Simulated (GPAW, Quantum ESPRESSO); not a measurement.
# O K ELNES/XANES of IrO2 (P4_2/mnm) from DFT, part 3 of 5

Do two independent programs agree on the O K edge of IrO2 (P4_2/mnm)? The same cell and functional are run with XSpectra and with GPAW.

Quantum ESPRESSO 7.5 and GPAW 26.7.0; core-hole supercells, plane-wave PAW LDA.

So far. Step 2 (Ground state of the crystal (Quantum ESPRESSO)): The mesh shows no gap, so the system is treated as a metal and the core electron is put at the Fermi level (neutral cell). Step 3 (Spectrum without a core hole, O atom 3 (Quantum …): Main maxima below 24 eV (height): 0.3 eV (1.31), 3.8 eV (2.17), 10.7 eV (1.62), 12.8 eV (1.36), 14.0 eV (1.25) and 22.0 eV (0.69).

**8. Spectrum with XCH, O atom 3 (Quantum ESPRESSO)**

Level of this step: X-ray absorption near-edge structure, plane-wave PAW LDA, one-electron final states by a Lanczos continued fraction (Quantum ESPRESSO).

The Lanczos recursion gives the spectrum without computing empty bands; each polarisation needs a run of its own on the full k mesh. xe0 is set between filled and empty states, and states below it are cut, here at the Fermi level, which holds the excited electron. The file of filecore holds the core orbital, taken from the hole-free data set.

xspectra.in

```
&input_xspectra
   calculation='xanes_dipole', edge='K'
   prefix='x', outdir='tmp', xiabs=2, xe0=11.5284
   xonly_plot=.false., x_save_file='xanes.sav'
   xniter=3000, xcheck_conv=20, xerror=0.005
   xcoordcrys=.false., xepsilon(1)=1, xepsilon(2)=0, xepsilon(3)=0
/
&plot
   xnepoint=413, xemin=-10, xemax=45, terminator=.true., cut_occ_states=.true.
   xgamma=0.4
/
&pseudos
   filecore='../O.wfc'
/
&cut_occ
   cut_desmooth=0.1, cut_stepl=0.05, cut_stepu=0.05, cut_ierror=1e-5
/
7 7 7 0 0 0
```

xspectra_1.in, as its differences from xspectra.in of step 8:

```diff
@@ -5,3 +5,3 @@
    xniter=3000, xcheck_conv=20, xerror=0.005
-   xcoordcrys=.false., xepsilon(1)=1, xepsilon(2)=0, xepsilon(3)=0
+   xcoordcrys=.false., xepsilon(1)=0, xepsilon(2)=0, xepsilon(3)=1
 /
```

Command:

```sh
> OMP_NUM_THREADS=1 mpirun --oversubscribe --bind-to none -np 4 xspectra.x -nk 4 -in xspectra.in > xspectra.out
```

Numbers of over 12 decimals in the logs are rounded to 6 here.

The program printed:

```text
     [... banner and references ...]
Reading input_file

     calculation: xanes_dipole

     xepsilon  [cartesian coordinates]:   1.000000   0.000000   0.000000

     xonly_plot: FALSE
        => complete calculation: Lanczos + spectrum plot

     filecore (core-wavefunction file): ../O.wfc

     main plot parameters:
        cut_occ_states: TRUE
        gamma_mode:  constant
        -> using xgamma [eV]:  0.40
        xemin [eV]: -10.00
        xemax [eV]:  45.00
        xnepoint:  413
        xe0 [eV]:  11.528400 (energy zero read in input file)

     WARNING: variable ef_r is obsolete

                      Reading SCF save directory: x.save

     tmp/x.save/

     Exchange-correlation= PZ
                           (   1   1   0   0   0   0   0)

     G-vector sticks info

                           Getting the Fermi energy

     From SCF save directory:
        ehomo [eV]:   11.8809 (highest occupied level)
        elumo [eV]:   11.9426 (lowest occupied level)
        ef    [eV]:   11.8809

     -> ef (in eV) will be written in x_save_file

                           Energy zero of the spectrum

     -> ef will NOT be used as energy zero of the spectrum
       (because xe0 read in input file)

     G-vector sticks info

     bravais-lattice index     =            0
     lattice parameter (alat)  =      10.3974  a.u.
     unit-cell volume          =     865.2271 (a.u.)^3
     number of atoms/cell      =           12
     number of atomic types    =            3
     number of electrons       =        85.00
     number of Kohn-Sham states=           53
     kinetic-energy cutoff     =      50.0000  Ry
     charge density cutoff     =     360.0000  Ry
     Exchange-correlation= PZ
                           (   1   1   0   0   0   0   0)

     celldm(1)=  10.397389  celldm(2)=   0.000000  celldm(3)=   0.000000
     celldm(4)=   0.000000  celldm(5)=   0.000000  celldm(6)=   0.000000

     crystal axes: (cart. coord. in units of alat)
               a(1) = (   0.818802   0.000000   0.574076 )
               a(2) = (   0.000000   0.818802   0.574076 )
               a(3) = (  -0.818802   0.000000   0.574076 )

     reciprocal axes: (cart. coord. in units 2 pi/alat)
               b(1) = (  0.610648 -0.610648  0.870965 )
               b(2) = (  0.000000  1.221296 -0.000000 )
               b(3) = ( -0.610648 -0.610648  0.870965 )

     PseudoPot. #1 for Ir:     Pseudo is Projector augmented-wave + core cor, Zval =  9.0

     ../pp/O.lda-n-kjpaw-1sch.UPF
     Pseudo is Projector augmented-wave + core cor, Zval =  7.0
     Shape of augmentation charge: PSQ
     Using radial grid of 1095 points,  4 beta functions with:
                l(1) =   0
                l(2) =   0
                l(3) =   1
                l(4) =   1
     Q(r) pseudized with 0 coefficients

     ../pp/O.lda-n-kjpaw.UPF
     Pseudo is Projector augmented-wave + core cor, Zval =  6.0
     Shape of augmentation charge: PSQ
     Using radial grid of 1095 points,  4 beta functions with:
                l(1) =   0
                l(2) =   0
                l(3) =   1
                l(4) =   1
     Q(r) pseudized with 0 coefficients

     atomic species   valence    mass     pseudopotential
     Ir                9.00     1.00000     Ir( 1.00)
     O0                7.00     1.00000     O ( 1.00)
     O                 6.00     1.00000     O ( 1.00)

      4 Sym. Ops. (no inversion) found

   Cartesian axes

     site n.     atom                  positions (alat units)
         1        Ir     tau(   1) = (  -0.4094011   0.4094011   0.8611136  )
         2        Ir     tau(   2) = (   0.4094011   0.4094011   0.8611136  )
         3        Ir     tau(   3) = (   0.0000000   0.0000000   0.0000000  )
         4        Ir     tau(   4) = (   0.0000000   0.0000000   0.5740757  )
         5        O0     tau(   5) = (  -0.1574557   0.1574557   0.8611136  )
         6        O      tau(   6) = (  -0.1574557   0.1574557   0.2870379  )
         7        O      tau(   7) = (  -0.2519454   0.5668568   0.5740757  )
         8        O      tau(   8) = (  -0.2519454   0.5668568   1.1481515  )
         9        O      tau(   9) = (   0.1574557   0.6613465   1.4351894  )
        10        O      tau(  10) = (   0.1574557   0.6613465   0.8611136  )
        11        O      tau(  11) = (  -0.5668568   0.2519454   0.5740757  )
        12        O      tau(  12) = (   0.2519454   0.2519454   0.5740757  )

     number of k points=   343  Marzari-Vanderbilt smearing, width (Ry)=  0.0150

     Number of k-points >= 100: set verbosity='high' to print them.

     Dense  grid:    99809 G-vectors     FFT dimensions: (  64,  64,  64)

     Smooth grid:    41315 G-vectors     FFT dimensions: (  48,  48,  48)

     The potential is recalculated from file :
     tmp/x.save/charge-density

     Starting wfcs are   68 atomic wfcs
     Checking if some PAW data can be deallocated...

               Reading core wavefunction file for the absorbing atom

     ../O.wfc successfully read

                              Attributing the PAW radii
                     for the absorbing atom [units: Bohr radius]

        PAW proj 1: r_paw(l= 0)= 1.95  (1.5*r_cut)
        PAW proj 2: r_paw(l= 0)= 1.95  (1.5*r_cut)
        PAW proj 3: r_paw(l= 1)= 2.03  (1.5*r_cut)
        PAW proj 4: r_paw(l= 1)= 2.03  (1.5*r_cut)

        NB: The calculation will not necessary use all these r_paw values.
            - For a edge in the electric-dipole approximation,
              only the r_paw(l=1) values are used.
            - For a K edge in the electric-quadrupole approximation,
              only the r_paw(l=2) values are used.

            - For a L2 or L3 edge in the electric-quadrupole approximation,

              all projectors (s, p and d) are used.

                          Starting XANES calculation
                     in the electric dipole approximation

     Method of calculation based on the Lanczos recursion algorithm
        - STEP 1: Construction of a kpoint-dependent Lanczos basis,
          in which the Hamiltonian is tridiagonal (each 'iter'
          corresponds to the calculation of one more Lanczos vector)
        - STEP 2: Calculation of the cross-section as a continued fraction
          averaged over the k-points.

     ... Begin STEP 1 ...

        Radial transition matrix element(s) used in the calculation of the
        initial vector of the Lanczos basis (|tilde{phi}_abs> normalized)
        | For PAW proj. (l=1) #1: radial matrix element =   0.161351071
        | For PAW proj. (l=1) #2: radial matrix element =   0.207521030

NB: the    86 k-point are not all listed below because npool=  4
        |-------------------------------------------------------------
        ! k-point #     1:  ( 0.0000,  0.0000,  0.0000),  0.0058,   1
        |-------------------------------------------------------------
 okvan= T
        |   Norm of the initial Lanczos vector: 0.11108324E+00
        |   Estimated error at iter     20:   1.00547025
        |   Estimated error at iter     40:   0.47292993
        |   Estimated error at iter     60:   0.36285021
        |   Estimated error at iter     80:   0.25150731
        |   Estimated error at iter    100:   0.10671733
[...]
!   => CONVERGED at iter    320 with error=  0.00364470
        |-------------------------------------------------------------
        ! k-point #     2:  (-0.0872, -0.0872,  0.1244),  0.0058,   1
        |-------------------------------------------------------------
 okvan= T
        |   Norm of the initial Lanczos vector: 0.11108212E+00
[...]
!   => CONVERGED at iter    360 with error=  0.00272935
        |-------------------------------------------------------------
     [... 83 further k-points ...]
        ! k-point #    86:  (-0.0000,  0.6979,  0.2488),  0.0058,   1
        |-------------------------------------------------------------
 okvan= T
        |   Norm of the initial Lanczos vector: 0.11105597E+00
[...]
|   Estimated error at iter    240:   0.01332503
        |   Estimated error at iter    260:   0.00830226
        |   Estimated error at iter    280:   0.01535510
        !   => CONVERGED at iter    300 with error=  0.00451799

     Results of STEP 1 successfully written in x_save_file
     x_save_file name:
     ->  xanes.sav
     x_save_file version:  2

     ... End STEP 1 ...

     ... Begin STEP 2 ...

     The spectrum is calculated using the following parameters:
        xe0 [eV]:   11.5284
        the occupied states are elimintate from the spectrum
        xemin [eV]: -10.00
        xemax [eV]:  45.00
        xnepoint:  413
        constant broadening parameter [eV]:    0.400
        Core level energy [eV]:  -543.1
         (from electron binding energy of neutral atoms in X-ray data booklet)

     Cross-section successfully written in xanes.dat

     ... End STEP 2 ...

                                END JOB XSpectra
```

Wall time 3.6 min (4 MPI ranks of Intel Xeon 6975P-C (Granite Rapids), shared host); peak memory 0.16 GiB; 14 min of CPU time.

The O K spectrum, O atom 3, excited-electron core hole (neutral cell) (energy from the energy zero of the input (xe0, at the border of filled and empty states); intensity scaled to a mean of 1 over the first 20 eV; the points at xe0, where the cut of filled states can leave a spike, are interpolated; polarised curves are means over the symmetry-equivalent atoms):

```csv
E (eV),isotropic,ε ⊥ c,ε ∥ c
-2.0,0.07,0.06,0.09
-0.5,0.19,0.17,0.23
1.0,1.02,0.70,1.64
2.5,2.36,1.72,3.64
4.0,0.92,0.92,0.92
5.5,0.41,0.40,0.45
7.0,0.81,0.76,0.90
8.5,1.81,1.58,2.27
10.0,1.51,1.26,2.00
11.5,1.04,1.07,0.96
13.0,1.12,1.43,0.50
14.5,0.77,0.94,0.44
16.0,0.54,0.58,0.46
17.5,0.48,0.36,0.72
19.0,0.39,0.35,0.47
20.5,0.57,0.67,0.38
22.0,0.73,0.87,0.45
23.5,0.55,0.59,0.48
25.0,0.70,0.65,0.81
26.5,0.70,0.72,0.65
28.0,0.61,0.48,0.87
29.5,0.67,0.56,0.90
31.0,0.82,0.62,1.21
```

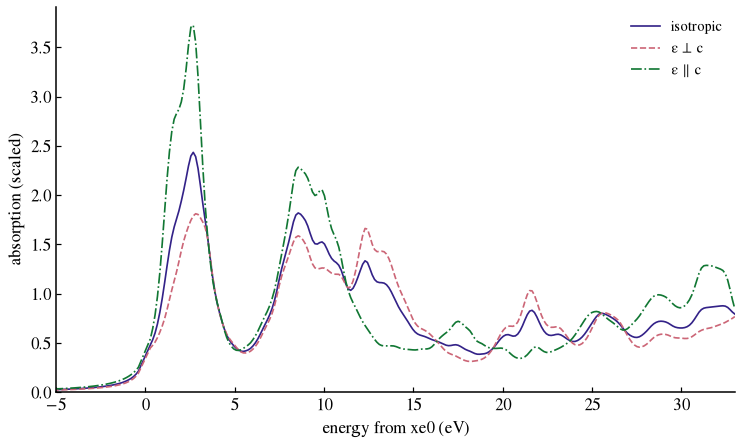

The O K edge, O atom 3, excited-electron core hole (neutral cell): main maxima at 2.7, 8.6 and 12.3 eV.

Main maxima below 24 eV (height): 2.7 eV (2.43), 8.6 eV (1.82), 12.3 eV (1.33) and 21.6 eV (0.83). 

The total-energy difference is 534.42 eV. One term is added: -8.83 eV, since the hole is spin-paired here and a spin-polarised one costs that much less in the free atom (computed apart). The photon energy is then 525.59 eV. The functional leaves an error in such absolute values: in the free atom LDA prices this hole 4.1 eV below PBE (computed apart), and PBE is itself good to a few eV.

**9. Another broadening**

The final state's lifetime shortens with energy, so measured features broaden above the edge; the saved Lanczos coefficients are redrawn with a width that grows.

xspectra_plot.in

```
&input_xspectra
   calculation='xanes_dipole', edge='K'
   prefix='x', outdir='tmp', xiabs=2, xe0=11.5284
   xonly_plot=.true., x_save_file='xanes.sav'
   xniter=3000, xcheck_conv=20, xerror=0.005
   xcoordcrys=.false., xepsilon(1)=1, xepsilon(2)=0, xepsilon(3)=0
/
&plot
   xnepoint=413, xemin=-10, xemax=45, terminator=.true., cut_occ_states=.true.
   gamma_mode='variable', gamma_energy(1)=4, gamma_energy(2)=25, gamma_value(1)=0.3, gamma_value(2)=2.5
/
&pseudos
   filecore='../O.wfc'
/
&cut_occ
   cut_desmooth=0.1, cut_stepl=0.05, cut_stepu=0.05, cut_ierror=1e-5
/
7 7 7 0 0 0
```

Command:

```sh
> OMP_NUM_THREADS=1 xspectra.x -in xspectra_plot.in > xspectra_plot.out
```

The program printed:

```text
     [... banner and references ...]
Reading input_file
     -------------------------------------------------------------------------

     calculation: xanes_dipole

     xonly_plot: TRUE
        => only the spectrum plot

     main plot parameters:
        cut_occ_states: TRUE
        gamma_mode:  variable
        -> first, constant up to point ( 4.00, 0.30) [eV]
        -> then, linear up to point (25.00, 2.50) [eV]
        -> finally, constant up to xemax
        xemin [eV]: -10.00
        xemax [eV]:  45.00
        xnepoint:  413
[...]
xemin [eV]: -10.00
        xemax [eV]:  45.00
        xnepoint:  413
        energy-dependent broadening parameter:
         -> first, constant up to point ( 4.00, 0.30) [eV]
         -> then, linear up to point (25.00, 2.50) [eV]
         -> finally, constant up to xemax
        Core level energy [eV]:  -543.1
         (from electron binding energy of neutral atoms in X-ray data booklet)

     Cross-section successfully written in xanes.dat

     -------------------------------------------------------------------------
                                END JOB XSpectra
     -------------------------------------------------------------------------
[key lines of the parts left out:]
Fermi level [eV]:  11.8809
```

The job ended after 7 s (1 MPI rank; peak memory 0.05 GiB).

With a Lorentzian half width 0.3 eV up to 4 eV, rising linearly to 2.5 eV at 25 eV, the maxima are 2.7 eV (2.65) and 8.7 eV (1.53).

**10. The field without a hole (GPAW)**

The second program starts from its own ground state, on the same cell and functional.

scf.py

```python
import numpy as np
from ase import Atoms
from ase.parallel import parprint, paropen
from gpaw import GPAW, PW, FermiDirac, Mixer, MixerDif, setup_paths
from gpaw.test import gen
setup_paths.insert(0, '.')
gen('O', name='nch1s', xcname='LDA', corehole=(1, 0, 0), write_xml=True)
from gpaw.mpi import world
world.barrier()

atoms = Atoms('Ir2O4',
    cell=[[4.5051, 0, 0],
     [0, 4.5051, 0],
     [0, 0, 3.1586]],
    scaled_positions=[[0.5, 0.5, 0.5],
     [0, 0, 0],
     [0.8077, 0.1923, 0.5],
     [0.6923, 0.6923, 0],
     [0.1923, 0.8077, 0.5],
     [0.3077, 0.3077, 0]],
    pbc=True)
atoms.calc = calc = GPAW(legacy_gpaw=True, mode=PW(500, force_complex_dtype=True), xc='LDA', setups={2: 'nch1s'},
    kpts={'size': (6, 6, 8), 'gamma': True}, occupations=FermiDirac(0.05),
    charge=0, mixer=Mixer(0.1, 5, 50), maxiter=150,
    convergence={'density': 0.0001, 'eigenstates': 1e-6}, txt='scf.txt')
energy = atoms.get_potential_energy() + calc.get_reference_energy()
ef = calc.get_fermi_level()
out = dict(energy=energy, fermi=ef, forces=atoms.get_forces().tolist())
parprint(f'all-electron energy {energy:.4f} eV, Fermi level {ef:.4f} eV')
ev = np.array([[calc.get_eigenvalues(k, s) for k in range(len(calc.get_ibz_k_points()))] for s in range(calc.get_number_of_spins())])
out['homo'], out['lumo'], out['counts'] = ev[ev < ef].max(), ev[ev > ef].min(), sorted(set((ev < ef).sum((0, 2)).tolist()))
out['filled'] = (ev[:, 0] < ef).sum(1).tolist()
import json
with paropen('out.json', 'w') as f:
    json.dump(out, f)
```

Command:

```sh
> OMP_NUM_THREADS=1 mpirun -n 4 gpaw python scf.py
```

The program printed:

```text
Input parameters:
  convergence: {density: 0.0001,
                eigenstates: 1e-06}
  kpts: {gamma: True,
         size: (6, 6, 8)}
  maxiter: 150
  mixer: {backend: pulay,
          beta: 0.1,
          method: separate,
          nmaxold: 5,
          weight: 50}
  mode: {ecut: 500.0,
         force_complex_dtype: True,
         name: pw}
  occupations: {fixmagmom: False,
                name: fermi-dirac,
[...]
2s(2) :    -0.872866     1.079797
*s    :     0.127134
2p(4) :    -0.337925     0.876472
*p    :     0.662075
*d    :     0.000000
--------------------------------

Diagonalizing with gridspacing h=0.050

state   all-electron     PAW
-------------------------------
2s:      -0.872866    -0.873954
2p:      -0.337925    -0.341740
*d:                    0.050276
*f:                    0.077289
-------------------------------
all-electron energy -976585.6466 eV, Fermi level 8.5160 eV
[key lines of the parts left out:]
Converged after 11 iterations.
Dipole moment: (-0.000082, 0.000082, -0.000000) |e|*Ang
Free energy:    -49.549459
Fermi level: 8.51603
```

The mesh shows no gap, so the system is treated as a metal and the core electron is put at the Fermi level (neutral cell).

(Continued in part 4 of 5.)

[Banner, clock and machine lines of the logs are left out without a mark of their own.]

[Logs are printed without paths, hosts, clocks, repeated set-up lines and the standing remarks that a program may print on its own settings, such as how far it seeks lower states.]

[Hosts, paths, dates, database ids (printed as entryN), source tags and the programs' standing remarks are cut or masked in the printed files.]

[Lists of maxima count a maximum above −3 eV only where it reaches 4 % of the highest in the window and stands out from its surroundings by 2 % of it (1.5 % where it reaches 55 %); shoulders and weaker maxima are passed over, and of the rest the first, up to two pre-edge ones and the few strongest are named.]
